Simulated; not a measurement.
# AsH (triplet): r2SCAN, PBE0, B3LYP over a scan of the distance As1–H2, aug-cc-pVDZ

How well do these functionals follow the top wave-function level for AsH (triplet) over a scan of the distance As1–H2?

Method: aug-cc-pVDZ, all electrons in the functionals; program: unnamed code, Gaussian basis.

The runs, in order: r2SCAN, PBE0, B3LYP, at 1.223 Å; 1.352 Å; 1.531 Å; 1.682 Å; 1.888 Å; 2.122 Å; 2.501 Å; 2.854 Å; 3.439 Å; 4.148 Å; 5.166 Å.

14 further runs of the same task are left out: 1 for a known fault of the program, 9 that didn't finish, 4 set aside as unsound or not needed.

## (1) The geometry

The geometry derives from a PBE0/def2-TZVP stationary point (not a proven minimum). One bond is set to the value named and the two fragments are kept rigid. No spin-orbit coupling is included. The filled d shell of As may be among the frozen orbitals whatever the setting's name suggests; the logs give the count.

2 atoms, charge 0, spin multiplicity 3.

Atoms are counted from 1 here; the program's logs count them from 0.

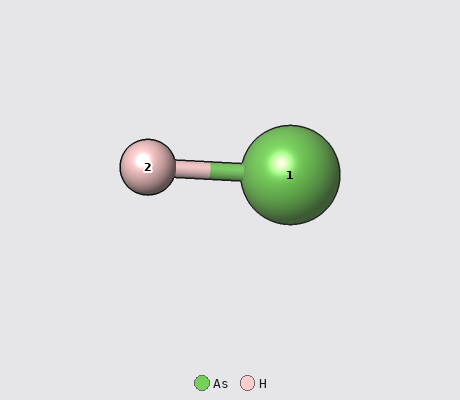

The geometry (arsenic green, hydrogen pink); atoms are numbered from 1 in the order of the file.

No dispersion term is added. B3LYP takes the VWN-RPA correlation.

The geometry shown and the zero of energy belong to the point 1.531 Å. The yardstick, FCI, and other wave-function levels (R restricted, U unrestricted, valence and pair active spaces) come from earlier runs.

## (2) r2SCAN, 1.223 Å

in.yaml reads:

```yaml
crystal:
  periodic: [false, false, false]
  atoms:
    - {symbol: As, position_ang: [0.000000, 0.000000, 0.000000]}
    - {symbol: H, position_ang: [0.000000, 0.000000, 1.223000]}
basis:
  gaussian: {orbitals: aug-cc-pVDZ}
magnetization: {spin_polarized: true, initial_magnetization: 2}
hamiltonian: {xc: {name: r2SCAN}}
```

Run with:

```console
> dft run in.yaml --threads 1 --pin off --events-out ev --progress --plain --max-ram 2393MiB
```

Output, shortened:

```text
Functional definition: r2SCAN
  name "r2SCAN"
  cite "Furness, Kaplan, Ning, Perdew & Sun, J. Phys. Chem. Lett. 11, 8208 (2020) doi:10.1021/acs.jpclett.0c02405"
  cite "Furness, Kaplan, Ning, Perdew & Sun, J. Phys. Chem. Lett. 11, 9248 (2020) doi:10.1021/acs.jpclett.0c03077"
  parent r2scan
[...]
498 factors; their error is unknown
[...]
mean field -60853.63732739 eV, -2236.3299237049 hartree, gradient 3.2e-5 eV, S^2 2.007512; 0 other end points of the search recorded, 0 dependent functions left out
reference -60853.63735140 eV, -2236.3299245869 hartree; 18, 16 occupied and 27, 29 virtual orbitals, 498 factors
Total energy: -60853.63735140 eV, -2236.3299245869 hartree
```

Wall time 1 s (1 thread of Intel Xeon 6975P-C, shared host).

From the report: ⟨S²⟩ of the determinant 2.008 (pure triplet: 2.00).

## (3) r2SCAN, 1.352 Å

in.yaml reads:

```yaml
crystal:
  periodic: [false, false, false]
  atoms:
    - {symbol: As, position_ang: [0.000000, 0.000000, 0.000000]}
    - {symbol: H, position_ang: [0.000000, 0.000000, 1.352000]}
basis:
  gaussian: {orbitals: aug-cc-pVDZ}
magnetization: {spin_polarized: true, initial_magnetization: 2}
hamiltonian: {xc: {name: r2SCAN}}
output: {forces: true}
```

The command is unchanged.

Output, shortened:

```text
Functional definition: r2SCAN
  name "r2SCAN"
  cite "Furness, Kaplan, Ning, Perdew & Sun, J. Phys. Chem. Lett. 11, 8208 (2020) doi:10.1021/acs.jpclett.0c02405"
  cite "Furness, Kaplan, Ning, Perdew & Sun, J. Phys. Chem. Lett. 11, 9248 (2020) doi:10.1021/acs.jpclett.0c03077"
  parent r2scan
[...]
498 factors; their error is unknown
[...]
mean field -60854.65211640 eV, -2236.3672165129 hartree, gradient 6.4e-5 eV, S^2 2.007703; 0 other end points of the search recorded, 0 dependent functions left out
[...]
reference -60854.65214113 eV, -2236.3672174217 hartree; 18, 16 occupied and 27, 29 virtual orbitals, 498 factors
Total energy: -60854.65214113 eV, -2236.3672174217 hartree
Atom 0 at     0.000000     0.000000     0.000000 Å, force     0.000000    -0.000000    -4.863047 eV/Å
Atom 1 at     0.000000     0.000000     1.352000 Å, force     0.000000     0.000000     4.863047 eV/Å
Dipole moment:    -0.000000    -0.000000     0.111051 e Å
```

Wall time 1.1 s (1 thread of Intel Xeon 6975P-C, shared host).

From the report: ⟨S²⟩ of the determinant 2.008 (pure triplet: 2.00).

## (4) r2SCAN, 1.531 Å

Changes to in.yaml since step 3:

```diff
@@ -4,3 +4,3 @@
     - {symbol: As, position_ang: [0.000000, 0.000000, 0.000000]}
-    - {symbol: H, position_ang: [0.000000, 0.000000, 1.352000]}
+    - {symbol: H, position_ang: [0.000000, 0.000000, 1.531400]}
 basis:
```

The command is unchanged.

Output, shortened:

```text
Functional definition: r2SCAN
  name "r2SCAN"
  cite "Furness, Kaplan, Ning, Perdew & Sun, J. Phys. Chem. Lett. 11, 8208 (2020) doi:10.1021/acs.jpclett.0c02405"
  cite "Furness, Kaplan, Ning, Perdew & Sun, J. Phys. Chem. Lett. 11, 9248 (2020) doi:10.1021/acs.jpclett.0c03077"
  parent r2scan
[...]
498 factors; their error is unknown
[...]
mean field -60855.03822259 eV, -2236.3814056538 hartree, gradient 1.6e-5 eV, S^2 2.008309; 0 other end points of the search recorded, 0 dependent functions left out
[...]
reference -60855.03824917 eV, -2236.3814066305 hartree; 18, 16 occupied and 27, 29 virtual orbitals, 498 factors
Total energy: -60855.03824917 eV, -2236.3814066305 hartree
Atom 0 at     0.000000     0.000000     0.000000 Å, force    -0.000000    -0.000000    -0.062230 eV/Å
Atom 1 at     0.000000     0.000000     1.531400 Å, force     0.000000    -0.000000     0.062230 eV/Å
Dipole moment:     0.000000     0.000000     0.051733 e Å
```

It took 1.2 s on 1 thread of Intel Xeon 6975P-C, shared host.

From the report: ⟨S²⟩ of the determinant 2.008 (pure triplet: 2.00).

## (5) r2SCAN, 1.682 Å

Changes to in.yaml since step 4:

```diff
@@ -4,3 +4,3 @@
     - {symbol: As, position_ang: [0.000000, 0.000000, 0.000000]}
-    - {symbol: H, position_ang: [0.000000, 0.000000, 1.531400]}
+    - {symbol: H, position_ang: [0.000000, 0.000000, 1.682000]}
 basis:
```

The command is unchanged.

Output, shortened:

```text
Functional definition: r2SCAN
  name "r2SCAN"
  cite "Furness, Kaplan, Ning, Perdew & Sun, J. Phys. Chem. Lett. 11, 8208 (2020) doi:10.1021/acs.jpclett.0c02405"
  cite "Furness, Kaplan, Ning, Perdew & Sun, J. Phys. Chem. Lett. 11, 9248 (2020) doi:10.1021/acs.jpclett.0c03077"
  parent r2scan
[...]
498 factors; their error is unknown
[...]
mean field -60854.88841436 eV, -2236.3759003029 hartree, gradient 2.4e-5 eV, S^2 2.009668; 0 other end points of the search recorded, 0 dependent functions left out
[...]
reference -60854.88844257 eV, -2236.3759013394 hartree; 18, 16 occupied and 27, 29 virtual orbitals, 498 factors
Total energy: -60854.88844257 eV, -2236.3759013394 hartree
Atom 0 at     0.000000     0.000000     0.000000 Å, force    -0.000000    -0.000000     1.824818 eV/Å
Atom 1 at     0.000000     0.000000     1.682000 Å, force     0.000000    -0.000000    -1.824818 eV/Å
Dipole moment:     0.000000    -0.000000     0.000583 e Å
```

It took 1.1 s on 1 thread of Intel Xeon 6975P-C, shared host.

From the report: ⟨S²⟩ of the determinant 2.010 (pure triplet: 2.00).

From 1.531 Å: +14.5 kJ/mol.

## (6) r2SCAN, 1.888 Å

Changes to in.yaml since step 5:

```diff
@@ -4,3 +4,3 @@
     - {symbol: As, position_ang: [0.000000, 0.000000, 0.000000]}
-    - {symbol: H, position_ang: [0.000000, 0.000000, 1.682000]}
+    - {symbol: H, position_ang: [0.000000, 0.000000, 1.888000]}
 basis:
```

Same command.

Output, shortened:

```text
Functional definition: r2SCAN
  name "r2SCAN"
  cite "Furness, Kaplan, Ning, Perdew & Sun, J. Phys. Chem. Lett. 11, 8208 (2020) doi:10.1021/acs.jpclett.0c02405"
  cite "Furness, Kaplan, Ning, Perdew & Sun, J. Phys. Chem. Lett. 11, 9248 (2020) doi:10.1021/acs.jpclett.0c03077"
  parent r2scan
[...]
498 factors; their error is unknown
[...]
mean field -60854.38682073 eV, -2236.3574670768 hartree, gradient 7.8e-5 eV, S^2 2.015855; 0 other end points of the search recorded, 0 dependent functions left out
[...]
reference -60854.38685032 eV, -2236.3574681644 hartree; 18, 16 occupied and 27, 29 virtual orbitals, 498 factors
Total energy: -60854.38685032 eV, -2236.3574681644 hartree
Atom 0 at     0.000000     0.000000     0.000000 Å, force     0.000000    -0.000000     2.832705 eV/Å
Atom 1 at     0.000000     0.000000     1.888000 Å, force    -0.000000     0.000000    -2.832705 eV/Å
Dipole moment:     0.000000    -0.000000    -0.068067 e Å
```

Wall time 1.1 s (1 thread of Intel Xeon 6975P-C, shared host).

From the report: ⟨S²⟩ of the determinant 2.016 (pure triplet: 2.00).

From 1.531 Å: +62.9 kJ/mol.

## (7) r2SCAN, 2.122 Å

in.yaml reads:

```yaml
crystal:
  periodic: [false, false, false]
  atoms:
    - {symbol: As, position_ang: [0.000000, 0.000000, 0.000000]}
    - {symbol: H, position_ang: [0.000000, 0.000000, 2.122000]}
basis:
  gaussian: {orbitals: aug-cc-pVDZ}
magnetization: {spin_polarized: true, initial_magnetization: 2}
hamiltonian: {xc: {name: r2SCAN}}
```

Same command.

Output, shortened:

```text
Functional definition: r2SCAN
  name "r2SCAN"
  cite "Furness, Kaplan, Ning, Perdew & Sun, J. Phys. Chem. Lett. 11, 8208 (2020) doi:10.1021/acs.jpclett.0c02405"
  cite "Furness, Kaplan, Ning, Perdew & Sun, J. Phys. Chem. Lett. 11, 9248 (2020) doi:10.1021/acs.jpclett.0c03077"
  parent r2scan
[...]
498 factors; their error is unknown
[...]
mean field -60853.70110187 eV, -2236.3322673737 hartree, gradient 2.3e-5 eV, S^2 2.056876; 2 other end points of the search recorded, 0 dependent functions left out
reference -60853.70113224 eV, -2236.3322684899 hartree; 18, 16 occupied and 27, 29 virtual orbitals, 498 factors
Total energy: -60853.70113224 eV, -2236.3322684899 hartree
```

Run time: 1.1 s. Hardware: 1 thread of Intel Xeon 6975P-C, shared host.

From the report: ⟨S²⟩ of the determinant 2.057 (pure triplet: 2.00).

From 1.531 Å: +129.0 kJ/mol.

## (8) r2SCAN, 2.501 Å

Changes to in.yaml since step 7:

```diff
@@ -4,3 +4,3 @@
     - {symbol: As, position_ang: [0.000000, 0.000000, 0.000000]}
-    - {symbol: H, position_ang: [0.000000, 0.000000, 2.122000]}
+    - {symbol: H, position_ang: [0.000000, 0.000000, 2.501000]}
 basis:
```

Launched as before.

Output, shortened:

```text
Functional definition: r2SCAN
  name "r2SCAN"
  cite "Furness, Kaplan, Ning, Perdew & Sun, J. Phys. Chem. Lett. 11, 8208 (2020) doi:10.1021/acs.jpclett.0c02405"
  cite "Furness, Kaplan, Ning, Perdew & Sun, J. Phys. Chem. Lett. 11, 9248 (2020) doi:10.1021/acs.jpclett.0c03077"
  parent r2scan
[...]
498 factors; their error is unknown
[...]
mean field -60852.84179616 eV, -2236.3006884714 hartree, gradient 1.3e-5 eV, S^2 2.476183; 0 other end points of the search recorded, 0 dependent functions left out
reference -60852.84182765 eV, -2236.3006896284 hartree; 18, 16 occupied and 27, 29 virtual orbitals, 498 factors
Total energy: -60852.84182765 eV, -2236.3006896284 hartree
```

Wall time 1.2 s (1 thread of Intel Xeon 6975P-C, shared host).

From the report: ⟨S²⟩ of the determinant 2.476 (pure triplet: 2.00).

From 1.531 Å: +211.9 kJ/mol.

## (9) r2SCAN, 2.854 Å

Changes to in.yaml since step 8:

```diff
@@ -4,3 +4,3 @@
     - {symbol: As, position_ang: [0.000000, 0.000000, 0.000000]}
-    - {symbol: H, position_ang: [0.000000, 0.000000, 2.501000]}
+    - {symbol: H, position_ang: [0.000000, 0.000000, 2.854000]}
 basis:
```

Launched as before.

Output, shortened:

```text
Functional definition: r2SCAN
  name "r2SCAN"
  cite "Furness, Kaplan, Ning, Perdew & Sun, J. Phys. Chem. Lett. 11, 8208 (2020) doi:10.1021/acs.jpclett.0c02405"
  cite "Furness, Kaplan, Ning, Perdew & Sun, J. Phys. Chem. Lett. 11, 9248 (2020) doi:10.1021/acs.jpclett.0c03077"
  parent r2scan
[...]
498 factors; their error is unknown
[...]
mean field -60852.44547144 eV, -2236.2861238064 hartree, gradient 8.5e-5 eV, S^2 2.737422; 3 other end points of the search recorded, 0 dependent functions left out
reference -60852.44550423 eV, -2236.2861250114 hartree; 18, 16 occupied and 27, 29 virtual orbitals, 498 factors
Total energy: -60852.44550423 eV, -2236.2861250114 hartree
```

Run time: 3.1 s. Hardware: 1 thread of Intel Xeon 6975P-C, shared host.

From the report: ⟨S²⟩ of the determinant 2.737 (pure triplet: 2.00). The determinant is far from a pure spin state, so its energy mixes those of several spin states (harmless only where they are near-degenerate, as at dissociation).

From 1.531 Å: +250.2 kJ/mol.

## (10) r2SCAN, 3.439 Å

in.yaml reads:

```yaml
crystal:
  periodic: [false, false, false]
  atoms:
    - {symbol: As, position_ang: [0.000000, 0.000000, 0.000000]}
    - {symbol: H, position_ang: [0.000000, 0.000000, 3.439000]}
basis:
  gaussian: {orbitals: aug-cc-pVDZ}
magnetization: {spin_polarized: true, initial_magnetization: 2}
hamiltonian: {xc: {name: r2SCAN}}
output: {forces: true}
```

Launched as before.

Output, shortened:

```text
Functional definition: r2SCAN
  name "r2SCAN"
  cite "Furness, Kaplan, Ning, Perdew & Sun, J. Phys. Chem. Lett. 11, 8208 (2020) doi:10.1021/acs.jpclett.0c02405"
  cite "Furness, Kaplan, Ning, Perdew & Sun, J. Phys. Chem. Lett. 11, 9248 (2020) doi:10.1021/acs.jpclett.0c03077"
  parent r2scan
[...]
498 factors; their error is unknown
[...]
mean field -60852.18529706 eV, -2236.2765625742 hartree, gradient 1.4e-5 eV, S^2 2.932913; 4 other end points of the search recorded, 0 dependent functions left out
[...]
reference -60852.18533215 eV, -2236.2765638637 hartree; 18, 16 occupied and 27, 29 virtual orbitals, 498 factors
Total energy: -60852.18533215 eV, -2236.2765638637 hartree
Atom 0 at     0.000000     0.000000     0.000000 Å, force    -0.000000    -0.000000     0.220671 eV/Å
Atom 1 at     0.000000     0.000000     3.439000 Å, force    -0.000000    -0.000000    -0.220671 eV/Å
Dipole moment:    -0.000000     0.000000    -0.063637 e Å
```

Wall time 5.5 s (1 thread of Intel Xeon 6975P-C, shared host).

From the report: ⟨S²⟩ of the determinant 2.933 (pure triplet: 2.00). The determinant is far from a pure spin state, so its energy mixes those of several spin states (harmless only where they are near-degenerate, as at dissociation).

From 1.531 Å: +275.3 kJ/mol.

## (11) r2SCAN, 4.148 Å

Changes to in.yaml since step 10:

```diff
@@ -4,3 +4,3 @@
     - {symbol: As, position_ang: [0.000000, 0.000000, 0.000000]}
-    - {symbol: H, position_ang: [0.000000, 0.000000, 3.439000]}
+    - {symbol: H, position_ang: [0.000000, 0.000000, 4.148000]}
 basis:
```

The command is unchanged.

Output, shortened:

```text
Functional definition: r2SCAN
  name "r2SCAN"
  cite "Furness, Kaplan, Ning, Perdew & Sun, J. Phys. Chem. Lett. 11, 8208 (2020) doi:10.1021/acs.jpclett.0c02405"
  cite "Furness, Kaplan, Ning, Perdew & Sun, J. Phys. Chem. Lett. 11, 9248 (2020) doi:10.1021/acs.jpclett.0c03077"
  parent r2scan
[...]
498 factors; their error is unknown
[...]
mean field -60852.10794564 eV, -2236.2737199619 hartree, gradient 8.1e-5 eV, S^2 2.991385; 0 other end points of the search recorded, 0 dependent functions left out
[...]
reference -60852.10798318 eV, -2236.2737213417 hartree; 18, 16 occupied and 27, 29 virtual orbitals, 498 factors
Total energy: -60852.10798318 eV, -2236.2737213417 hartree
Atom 0 at     0.000000     0.000000     0.000000 Å, force    -0.000000     0.000000     0.043438 eV/Å
Atom 1 at     0.000000     0.000000     4.148000 Å, force    -0.000000    -0.000000    -0.043438 eV/Å
Dipole moment:    -0.000000     0.000000    -0.013721 e Å
```

Wall time 1.2 s (1 thread of Intel Xeon 6975P-C, shared host).

From the report: ⟨S²⟩ of the determinant 2.991 (pure triplet: 2.00). The determinant is far from a pure spin state, so its energy mixes those of several spin states (harmless only where they are near-degenerate, as at dissociation).

From 1.531 Å: +282.7 kJ/mol.

## (12) r2SCAN, 5.166 Å

in.yaml reads:

```yaml
crystal:
  periodic: [false, false, false]
  atoms:
    - {symbol: As, position_ang: [0.000000, 0.000000, 0.000000]}
    - {symbol: H, position_ang: [0.000000, 0.000000, 5.166000]}
basis:
  gaussian: {orbitals: aug-cc-pVDZ}
magnetization: {spin_polarized: true, initial_magnetization: 2}
hamiltonian: {xc: {name: r2SCAN}}
```

Same command.

Output, shortened:

```text
Functional definition: r2SCAN
  name "r2SCAN"
  cite "Furness, Kaplan, Ning, Perdew & Sun, J. Phys. Chem. Lett. 11, 8208 (2020) doi:10.1021/acs.jpclett.0c02405"
  cite "Furness, Kaplan, Ning, Perdew & Sun, J. Phys. Chem. Lett. 11, 9248 (2020) doi:10.1021/acs.jpclett.0c03077"
  parent r2scan
[...]
498 factors; their error is unknown
[...]
mean field -60852.09006314 eV, -2236.2730627925 hartree, gradient 7.9e-7 eV, S^2 3.000032; 3 other end points of the search recorded, 0 dependent functions left out
reference -60852.09010373 eV, -2236.2730642841 hartree; 18, 16 occupied and 27, 29 virtual orbitals, 498 factors
Total energy: -60852.09010373 eV, -2236.2730642841 hartree
```

Run time: 6.5 s. Hardware: 1 thread of Intel Xeon 6975P-C, shared host.

From the report: ⟨S²⟩ of the determinant 3.000 (pure triplet: 2.00). The determinant is far from a pure spin state, so its energy mixes those of several spin states (harmless only where they are near-degenerate, as at dissociation).

From 1.531 Å: +284.5 kJ/mol.

[end of part 1 of 3]
